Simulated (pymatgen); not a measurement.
# What a change of the lattice constants does to the lines of ZnSiAs₂

ZnSiAs₂, tetragonal, space group I4̄2d (No. 122), a = 5.607 Å and c = 10.939 Å (computed by DFT). Kinematic patterns for Cu Kα radiation (1.5418 Å), computed for this cell and for copies with all axes scaled by −2.0 % and +0.5 %.

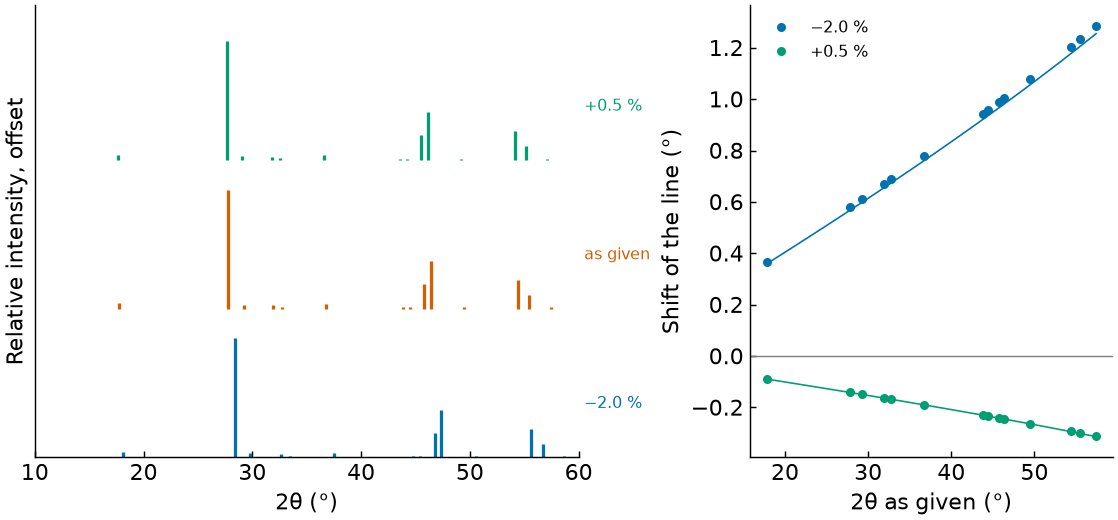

When every axis shrinks by 2.0 %, (101) at 17.78° moves by 0.37° and (224) at 57.41° by 1.29°. Differentiating Bragg's law gives Δ(2θ) = −2 tan θ · Δd/d (the curves on the right), so the same strain shifts lines at high angles most. That's why lattice constants are best taken from them. The structure is taken as given: this run doesn't tell whether it is the form that the compound takes at room conditions.

Measured cost of the runs behind these results (pymatgen, X-ray powder pattern, ZnSiAs2): 3 runs, 1.5 s each, on 1 thread of Arm Neoverse V1, shared host.
